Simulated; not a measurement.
# CHAlS (singlet): correlated methods under varied settings at distance Al2–S3 = 1.609 Å

Aim: run CHAlS (singlet) at one geometry under a spread of methods and options, and see what each costs and gives.

Method: the settings change from run to run; program: unnamed code, Gaussian basis.

45 further runs of the same task are left out: 4 for a mislabelled method, 37 that didn't finish, 4 set aside as unsound or not needed.

### 1 The system

The geometry derives from a PBE0/def2-TZVP stationary point (not a proven minimum). One bond is set to the value named and the two fragments are kept rigid.

4 atoms, charge 0, spin multiplicity 1.

Atoms are counted from 1 here; the program's logs count them from 0.

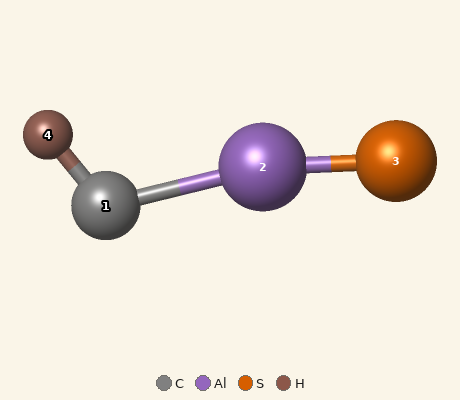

The structure; carbon grey, aluminium purple, sulfur orange, hydrogen brown; atoms are numbered from 1 in the order of the file.

### 2 MP2 on RHF/cc-pVDZ

Input file in.yaml:

```yaml
crystal:
  periodic: [false, false, false]
  atoms:
    - {symbol: C, position_ang: [0.000000, -0.354726, 1.211421]}
    - {symbol: Al, position_ang: [0.000044, -0.065009, -0.715483]}
    - {symbol: S, position_ang: [0.000013, -0.141512, -2.322663]}
    - {symbol: H, position_ang: [-0.000057, 0.561246, 1.826724]}
basis:
  gaussian: {orbitals: cc-pVDZ}
magnetization: {spin_polarized: false}
correlation: {method: mp2, electrons: outside_noble_gas}
output: {forces: true}
```

On the command line:

```bash
> dft run in.yaml --threads 1 --pin off --events-out ev --progress --plain --max-ram 2393MiB
```

What it wrote:

```text
Functional definition: HF
  name "HF"
  cite "Fock, Z. Phys. 61, 126 (1930) doi:10.1007/BF01340294"
  parent pbe
  exchange = exact_x
  correlation = 0
551 factors; integrals over basis functions are off by at most 8.4e-4 eV
mean field evaluation 1: about -18437.7005 eV, gradient 2.0e1 eV
mean field evaluation 2: about -18437.7458 eV, gradient 2.0e1 eV
mean field evaluation 4: about -18439.4339 eV, gradient 2.0e0 eV
mean field evaluation 8: about -18439.4751 eV, gradient 1.2e-1 eV
mean field -18439.47529770 eV, -677.6382184653 hartree, gradient 1.5e-6 eV, S^2 0.000000; 0 other end points of the search recorded, 0 dependent functions left out; unrestricted orbitals would lower it
mean field evaluation 16: about -18439.6398 eV, gradient 8.4e0 eV
11 core orbitals not correlated: weight in the atoms' cores, before any rotation towards them, 1.000 or more for the frozen orbitals, at most 0.000 for the correlated occupied ones
reference -18439.47529770 eV, -677.6382184653 hartree; 7, 7 occupied and 37, 37 virtual orbitals, 551 factors
second order -7.30951660 eV of doubles, -0.00000000 eV of singles
the calculation of the forces begins
Total energy: -18446.78481430 eV, -677.9068382456 hartree
Atom 0 at     0.000000    -0.354726     1.211421 Å, force     0.000022    -0.312898     0.637263 eV/Å
Atom 1 at     0.000044    -0.065009    -0.715483 Å, force     0.000460     1.230209    25.458237 eV/Å
Atom 2 at     0.000013    -0.141512    -2.322663 Å, force    -0.000469    -1.182656   -26.324056 eV/Å
Atom 3 at    -0.000057     0.561246     1.826724 Å, force    -0.000012     0.265345     0.228556 eV/Å
Dipole moment:     0.000018     0.326374     0.551430 e Å
```

It took 0.99 s on 1 thread of Arm Neoverse V1, shared host.

### 3 CCSDT(Q)/B on RHF/STO-3G

in.yaml: that of step 2 with these lines changed.

```diff
@@ -8,5 +8,5 @@
 basis:
-  gaussian: {orbitals: cc-pVDZ}
+  gaussian: {orbitals: STO-3G}
 magnetization: {spin_polarized: false}
-correlation: {method: mp2, electrons: outside_noble_gas}
+correlation: {method: ccsdt_q_b, electrons: valence}
 output: {forces: true}
```

Launched as before.

What it wrote, shortened:

```text
Functional definition: HF
  name "HF"
  cite "Fock, Z. Phys. 61, 126 (1930) doi:10.1007/BF01340294"
  parent pbe
[...]
411 factors; integrals over basis functions are off by at most 6.0e-8 eV
[...]
mean field -18228.33884118 eV, -669.8790968016 hartree, gradient 1.8e-6 eV, S^2 0.000000; 2 other end points of the search recorded, 0 dependent functions left out; unrestricted orbitals would lower it
determinant -18228.33884118 eV, -669.8790968016 hartree, with singles and doubles -18231.55617675 eV, -669.9973317030 hartree
determinant -18225.58920623 eV, -669.7780495811 hartree, with singles and doubles -18228.50888162 eV, -669.8853456724 hartree
unrestricted determinant -18229.39293013 eV, -669.9178338561 hartree, S^2 0.8856
11 core orbitals not correlated: weight in the atoms' cores, before any rotation towards them, 0.999 or more for the frozen orbitals, at most 0.000 for the correlated occupied ones
reference -18228.33884118 eV, -669.8790968016 hartree; 7, 7 occupied and 6, 6 virtual orbitals, 411 factors
second order -2.44274037 eV of doubles, -0.00000000 eV of singles
cycle   1  -2.77300120 eV  change   -3.3e-1 eV  update   1.1e-1
[...]
cycle  26  -3.40644380 eV  change   -3.2e-7 eV  update   5.1e-7
perturbative correction 0.01101534 eV, 0.0004048062 hartree
[...]
Total energy: -18231.73426964 eV, -670.0038764960 hartree
Atom 0 at     0.000000    -0.354726     1.211421 Å, force     0.000125    -1.930036    -0.622197 eV/Å
Atom 1 at     0.000044    -0.065009    -0.715483 Å, force     0.000367     1.356928    24.218241 eV/Å
Atom 2 at     0.000013    -0.141512    -2.322663 Å, force    -0.000419    -1.098277   -24.036754 eV/Å
Atom 3 at    -0.000057     0.561246     1.826724 Å, force    -0.000073     1.671385     0.440710 eV/Å
Dipole moment:     0.000016     0.270193     0.226930 e Å
```

Run time: 5.5 s. Hardware: 1 thread of Arm Neoverse V1, shared host.

From the report: correlation -3.3954 eV; T1 0.024; largest double amplitude 0.15.

### 4 CCSD(T)/def2-mTZVP

in.yaml: that of step 3 with these lines changed.

```diff
@@ -8,5 +8,5 @@
 basis:
-  gaussian: {orbitals: STO-3G}
+  gaussian: {orbitals: def2-mTZVP}
 magnetization: {spin_polarized: false}
-correlation: {method: ccsdt_q_b, electrons: valence}
-output: {forces: true}
+hamiltonian: {xc: {name: B3LYP}}
+correlation: {method: ccsd_t, electrons: all}
```

The command is unchanged.

What it wrote, shortened:

```text
Functional definition: B3LYP
  name "B3LYP"
  cite "Stephens, Devlin, Chabalowski & Frisch, J. Phys. Chem. 98, 11623 (1994) doi:10.1021/j100096a001"
  cite "Becke, Phys. Rev. A 38, 3098 (1988) doi:10.1103/PhysRevA.38.3098"
  cite "Lee, Yang & Parr, Phys. Rev. B 37, 785 (1988) doi:10.1103/PhysRevB.37.785"
  cite "Vosko, Wilk & Nusair, Can. J. Phys. 58, 1200 (1980) doi:10.1139/p80-159"
[...]
596 factors; integrals over basis functions are off by at most 1.1e-3 eV
[...]
mean field -18479.32225175 eV, -679.1025670174 hartree, gradient 8.1e-6 eV, S^2 0.000000; 0 other end points of the search recorded, 0 dependent functions left out; unrestricted orbitals would lower it
unrestricted determinant -18440.76444537 eV, -677.6855937683 hartree, S^2 0.9270
reference -18439.22187596 eV, -677.6289053879 hartree; 18, 18 occupied and 48, 48 virtual orbitals, 596 factors
second order -11.10290025 eV of doubles, -0.52243002 eV of singles
cycle   1  -11.73928409 eV  change   -1.2e-1 eV  update   9.9e-2
[...]
cycle  13  -12.16268149 eV  change   -2.5e-5 eV  update   2.0e-5
perturbative correction -0.40720179 eV, -0.0149643898 hartree
Total energy: -18451.79175924 eV, -678.0908400783 hartree
```

Run time: 8.5 s. Hardware: 1 thread of Arm Neoverse V1, shared host.

From the report: correlation -12.5699 eV; T1 0.012; largest double amplitude 0.11. The orbitals are Kohn-Sham ones, so correlation energy and T1 don't compare with those on Hartree-Fock orbitals.

### 5 CCSD on RHF/cc-pVDZ

in.yaml: that of step 4 with these lines changed.

```diff
@@ -8,5 +8,5 @@
 basis:
-  gaussian: {orbitals: def2-mTZVP}
+  gaussian: {orbitals: cc-pVDZ}
 magnetization: {spin_polarized: false}
-hamiltonian: {xc: {name: B3LYP}}
-correlation: {method: ccsd_t, electrons: all}
+correlation: {method: ccsd, electrons: outside_noble_gas}
+accuracy: high
```

Same command.

What it wrote, shortened:

```text
Functional definition: HF
  name "HF"
  cite "Fock, Z. Phys. 61, 126 (1930) doi:10.1007/BF01340294"
  parent pbe
[...]
1146 factors; integrals over basis functions are off by at most 3.8e-9 eV
[...]
mean field -18439.47545895 eV, -677.6382243911 hartree, gradient 8.9e-8 eV, S^2 0.000000; 1 other end points of the search recorded, 0 dependent functions left out; unrestricted orbitals would lower it
determinant -18439.47545895 eV, -677.6382243911 hartree, with singles and doubles -18447.86831693 eV, -677.9466562328 hartree
determinant -18437.57830338 eV, -677.5685052098 hartree, with singles and doubles -18446.12890926 eV, -677.8827341800 hartree
11 core orbitals not correlated: weight in the atoms' cores, before any rotation towards them, 1.000 or more for the frozen orbitals, at most 0.000 for the correlated occupied ones
reference -18439.47545895 eV, -677.6382243911 hartree; 7, 7 occupied and 37, 37 virtual orbitals, 1146 factors
second order -7.30954632 eV of doubles, -0.00000000 eV of singles
cycle   1  -8.39577484 eV  change   -2.9e-3 eV  update   4.3e-3
[...]
cycle  35  -8.40278170 eV  change    1.0e-9 eV  update  7.0e-10
Total energy: -18447.87824065 eV, -677.9470209230 hartree
```

Wall time 3.6 s (1 thread of Arm Neoverse V1, shared host).

From the report: correlation -8.4028 eV; T1 0.019; largest double amplitude 0.10.

### 6 HF/def2-SVPD

in.yaml: that of step 5 with these lines changed.

```diff
@@ -8,5 +8,6 @@
 basis:
-  gaussian: {orbitals: cc-pVDZ}
+  gaussian: {orbitals: def2-SVPD}
 magnetization: {spin_polarized: false}
-correlation: {method: ccsd, electrons: outside_noble_gas}
+hamiltonian: {xc: hf}
 accuracy: high
+output: {forces: true, orbitals: {seedname: orbitals}}
```

The command is unchanged.

What it wrote, shortened:

```text
Functional definition: HF
  name "HF"
  cite "Fock, Z. Phys. 61, 126 (1930) doi:10.1007/BF01340294"
  parent pbe
[...]
1384 factors; integrals over basis functions are off by at most 3.8e-9 eV
[...]
mean field -18433.32780492 eV, -677.4123022725 hartree, gradient 3.1e-8 eV, S^2 0.000000; 0 other end points of the search recorded, 0 dependent functions left out
[...]
reference -18433.32780492 eV, -677.4123022725 hartree; 18, 18 occupied and 61, 61 virtual orbitals, 1384 factors
Total energy: -18433.32780492 eV, -677.4123022725 hartree
Atom 0 at     0.000000    -0.354726     1.211421 Å, force     0.000002     0.512889     0.578379 eV/Å
Atom 1 at     0.000044    -0.065009    -0.715483 Å, force     0.000424     0.860412    24.743341 eV/Å
Atom 2 at     0.000013    -0.141512    -2.322663 Å, force    -0.000442    -1.040054   -25.382959 eV/Å
Atom 3 at    -0.000057     0.561246     1.826724 Å, force     0.000016    -0.333248     0.061239 eV/Å
Dipole moment:     0.000024     0.370747     0.628680 e Å
```

Wall time 2.2 s (1 thread of Arm Neoverse V1, shared host).

### 7 CCSD(T) on RHF/6-31++G**

in.yaml: that of step 6 with these lines changed.

```diff
@@ -8,6 +8,5 @@
 basis:
-  gaussian: {orbitals: def2-SVPD}
+  gaussian: {orbitals: "6-31++G**"}
 magnetization: {spin_polarized: false}
-hamiltonian: {xc: hf}
+correlation: {method: ccsd_t, electrons: outside_noble_gas, diis_vectors: 4}
 accuracy: high
-output: {forces: true, orbitals: {seedname: orbitals}}
```

Same command.

What it wrote, shortened:

```text
Functional definition: HF
  name "HF"
  cite "Fock, Z. Phys. 61, 126 (1930) doi:10.1007/BF01340294"
  parent pbe
[...]
1260 factors; integrals over basis functions are off by at most 3.7e-9 eV
[...]
mean field -18438.74157803 eV, -677.6112547647 hartree, gradient 1.2e-8 eV, S^2 0.000000; 2 other end points of the search recorded, 0 dependent functions left out; unrestricted orbitals would lower it
determinant -18438.74157803 eV, -677.6112547647 hartree, with singles and doubles -18447.05845792 eV, -677.9168944634 hartree
determinant -18436.91476029 eV, -677.5441204509 hartree, with singles and doubles -18445.38698896 eV, -677.8554691118 hartree
11 core orbitals not correlated: weight in the atoms' cores, before any rotation towards them, 1.000 or more for the frozen orbitals, at most 0.000 for the correlated occupied ones
reference -18438.74157803 eV, -677.6112547647 hartree; 7, 7 occupied and 53, 53 virtual orbitals, 1260 factors
second order -7.25705476 eV of doubles, -0.00000000 eV of singles
cycle   1  -8.30107445 eV  change   -1.7e-1 eV  update   2.1e-2
[...]
cycle  45  -8.32324809 eV  change   6.7e-10 eV  update  6.7e-10
perturbative correction -0.30799305 eV, -0.0113185357 hartree
Total energy: -18447.37281917 eV, -677.9284470260 hartree
```

It took 8 s on 1 thread of Arm Neoverse V1, shared host; peak memory 0.25 GiB.

From the report: correlation -8.6312 eV; T1 0.020; largest double amplitude 0.09.

### 8 CCSD/cc-pVDZ

in.yaml: that of step 7 with these lines changed.

```diff
@@ -8,5 +8,7 @@
 basis:
-  gaussian: {orbitals: "6-31++G**"}
-magnetization: {spin_polarized: false}
-correlation: {method: ccsd_t, electrons: outside_noble_gas, diis_vectors: 4}
+  gaussian: {orbitals: cc-pVDZ}
+magnetization: {spin_polarized: true, initial_magnetization: 0}
+hamiltonian: {xc: {name: PBE0}}
+correlation: {method: ccsd, electrons: outside_noble_gas}
 accuracy: high
+scf: {omitted_lower_state_checks: [cluster_reference]}
```

Launched as before.

What it wrote, shortened:

```text
Functional definition: PBE0
  name "PBE0"
  cite "Adamo & Barone, J. Chem. Phys. 110, 6158 (1999) doi:10.1063/1.478522"
  cite "Perdew, Burke & Ernzerhof, Phys. Rev. Lett. 77, 3865 (1996) doi:10.1103/PhysRevLett.77.3865"
  parent pbe
[...]
1146 factors; integrals over basis functions are off by at most 3.8e-9 eV
[...]
mean field -18470.02587758 eV, -678.7609315677 hartree, gradient 2.3e-8 eV, S^2 0.898087; 4 other end points of the search recorded, 0 dependent functions left out
11 core orbitals not correlated: weight in the atoms' cores, before any rotation towards them, 1.000 or more for the frozen orbitals, at most 0.000 for the correlated occupied ones
reference -18440.01175390 eV, -677.6579328670 hartree; 7, 7 occupied and 37, 37 virtual orbitals, 1146 factors
second order -7.22595092 eV of doubles, -0.18507780 eV of singles
cycle   1  -7.87235358 eV  change   -4.7e-1 eV  update   7.8e-2
[...]
cycle  39  -8.24136664 eV  change  -6.0e-10 eV  update  5.8e-10
WARN: the results are in doubt because among natural orbitals the method converges to other amplitudes
Total energy: -18448.25312054 eV, -677.9607975049 hartree
In doubt: among natural orbitals the method converges to other amplitudes
Checks for a lower state left out: cluster_reference
```

Run time: 21 s. Hardware: 1 thread of Arm Neoverse V1, shared host.

From the report: ⟨S²⟩ of the determinant 0.898 (pure singlet: 0.00); correlation -8.2414 eV; T1 0.024; largest double amplitude 0.07. The determinant is far from a pure spin state, so its energy mixes those of several spin states (harmless only where they are near-degenerate, as at dissociation). The orbitals are Kohn-Sham ones, so correlation energy and T1 don't compare with those on Hartree-Fock orbitals. The program marks this result as in doubt; its last lines say why.

### 9 CCSD(T) on RHF/cc-pVDZ

Input file in.yaml:

```yaml
crystal:
  periodic: [false, false, false]
  atoms:
    - {symbol: C, position_ang: [0.000000, -0.354726, 1.211421]}
    - {symbol: Al, position_ang: [0.000044, -0.065009, -0.715483]}
    - {symbol: S, position_ang: [0.000013, -0.141512, -2.322663]}
    - {symbol: H, position_ang: [-0.000057, 0.561246, 1.826724]}
basis:
  gaussian: {orbitals: cc-pVDZ}
magnetization: {spin_polarized: false}
correlation: {method: ccsd_t, electrons: outside_noble_gas}
scf: {lower_state_search: off}
```

Launched as before.

What it wrote, shortened:

```text
Functional definition: HF
  name "HF"
  cite "Fock, Z. Phys. 61, 126 (1930) doi:10.1007/BF01340294"
  parent pbe
[...]
551 factors; integrals over basis functions are off by at most 8.4e-4 eV
[...]
mean field -18439.47529770 eV, -677.6382184653 hartree, gradient 1.5e-6 eV, S^2 0.000000; 0 other end points of the search recorded, 0 dependent functions left out
11 core orbitals not correlated: weight in the atoms' cores, before any rotation towards them, 1.000 or more for the frozen orbitals, at most 0.000 for the correlated occupied ones
reference -18439.47529770 eV, -677.6382184653 hartree; 7, 7 occupied and 37, 37 virtual orbitals, 551 factors
second order -7.30951660 eV of doubles, -0.00000000 eV of singles
cycle   1  -8.02489398 eV  change   -7.2e-1 eV  update   8.1e-2
[...]
cycle  14  -8.40277238 eV  change   -1.2e-5 eV  update   1.4e-5
perturbative correction -0.28497028 eV, -0.0104724647 hartree
Total energy: -18448.16304037 eV, -677.9574871195 hartree
Checks for a lower state left out: stability, starts, cluster_reference, orbital_swaps, neighbouring_geometries, increment
```

Run time: 0.81 s. Hardware: 1 thread of Arm Neoverse V1, shared host.

From the report: correlation -8.6877 eV; T1 0.019; largest double amplitude 0.10.

### 10 CCSDT(Q) on UHF/6-31G

in.yaml: that of step 9 with these lines changed.

```diff
@@ -8,5 +8,5 @@
 basis:
-  gaussian: {orbitals: cc-pVDZ}
-magnetization: {spin_polarized: false}
-correlation: {method: ccsd_t, electrons: outside_noble_gas}
-scf: {lower_state_search: off}
+  gaussian: {orbitals: 6-31G}
+magnetization: {spin_polarized: true, initial_magnetization: 0}
+correlation: {method: ccsdt_q, electrons: valence}
+scf: {omitted_lower_state_checks: [cluster_reference]}
```

The command is unchanged.

What it wrote, shortened:

```text
Functional definition: HF
  name "HF"
  cite "Fock, Z. Phys. 61, 126 (1930) doi:10.1007/BF01340294"
  parent pbe
[...]
767 factors; integrals over basis functions are off by at most 9.4e-8 eV
[...]
a density is far from that of the atoms, so the factors are made again for it
814 factors; integrals over basis functions are off by at most 1.3e-7 eV
[...]
mean field -18436.80740884 eV, -677.5401753581 hartree, gradient 2.6e-6 eV, S^2 0.919790; 7 other end points of the search recorded, 0 dependent functions left out
11 core orbitals not correlated: weight in the atoms' cores, before any rotation towards them, 1.000 or more for the frozen orbitals, at most 0.000 for the correlated occupied ones
reference -18436.80740884 eV, -677.5401753581 hartree; 7, 7 occupied and 19, 19 virtual orbitals, 814 factors
second order -3.50516354 eV of doubles, -0.00000000 eV of singles
cycle   1  -3.89822242 eV  change   -3.9e-1 eV  update   9.8e-2
[...]
cycle  32  -4.96586263 eV  change   -2.3e-7 eV  update   3.8e-7
perturbative correction -0.03247146 eV, -0.0011933042 hartree
WARN: the results are in doubt because among natural orbitals full CI differs from the method by +1.220 eV
Total energy: -18441.80574294 eV, -677.7238607481 hartree
In doubt: among natural orbitals full CI differs from the method by +1.220 eV
Checks for a lower state left out: cluster_reference
```

It took 21 s on 1 thread of Arm Neoverse V1, shared host; peak memory 0.25 GiB.

From the report: ⟨S²⟩ of the determinant 0.920 (pure singlet: 0.00); correlation -4.9983 eV; T1 0.083; largest double amplitude 0.26. The determinant is far from a pure spin state, so its energy mixes those of several spin states (harmless only where they are near-degenerate, as at dissociation). The program marks this result as in doubt; its last lines say why.

### 11 The runs in one table

 † marks a result that the program doubts.

```tsv
level	correlated	functions	energy (eV)	time
MP2 on RHF/cc-pVDZ	outside noble gas	55	-18446.7848	0.99 s
CCSDT(Q)/B on RHF/STO-3G	valence	24	-18231.7343	5.5 s
CCSD(T)/def2-mTZVP (on B3LYP orbitals)	all	66	-18451.7918	8.5 s
CCSD on RHF/cc-pVDZ	outside noble gas	55	-18447.8782	3.6 s
HF/def2-SVPD		79	-18433.3278	2.2 s
CCSD(T) on RHF/6-31++G**	outside noble gas	71	-18447.3728	8 s
CCSD/cc-pVDZ (on PBE0 orbitals) †	outside noble gas	55	-18448.2531	21 s
CCSD(T) on RHF/cc-pVDZ	outside noble gas	55	-18448.1630	0.81 s
CCSDT(Q) on UHF/6-31G †	valence	37	-18441.8057	21 s
```

### 12 Outcome

| quantity | value |
| --- | --- |
| runs | 9 |
| quickest | CCSD(T) on RHF/cc-pVDZ, 0.81 s |
| slowest | CCSDT(Q) on UHF/6-31G †, 21 s |

Total energies in different bases, with other cores or another treatment of relativity can't be set against each other. CCSDT(Q) on UHF/6-31G † took 26 times as long as CCSD(T) on RHF/cc-pVDZ; the jobs differ in more than the method.
